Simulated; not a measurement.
# How the atoms sit in ThRu₂

ThRu₂ in the cubic space group Fd3̄m; a = 7.670 Å. Cell and atoms were relaxed with PBE.

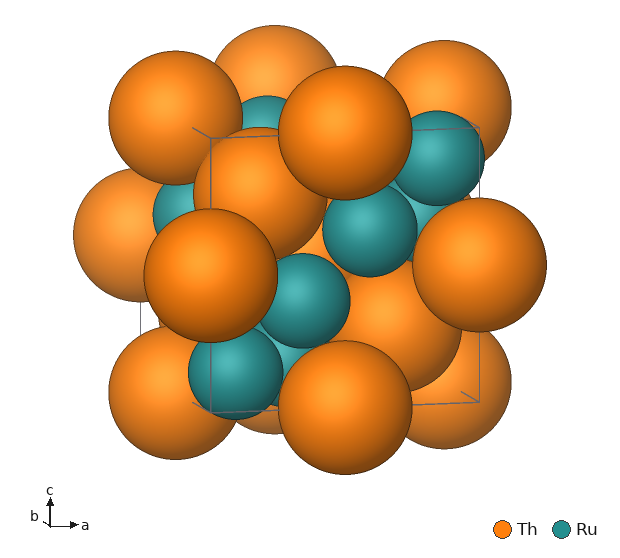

Balls are drawn so that nearest neighbours touch.

Around each Th lie four Th, at the corners of a regular tetrahedron, 3.32 Å away. Each Ru has six Th and six Ru neighbours, six at 2.71 Å and six at 3.18 Å, at the corners of a distorted icosahedron.

The conventional cell holds 8 formula units in 451.1 Å³, which makes a density of 12.78 g/cm³. The relaxed cell's volume is 0.7 % larger than the measured one.

Cost of the run (cell relaxation, PBE, ThRu2, 6 atoms, k-mesh 8×8×8, cutoff 420 eV): 14 s of wall time on 4 threads of Arm Neoverse V1, shared host.
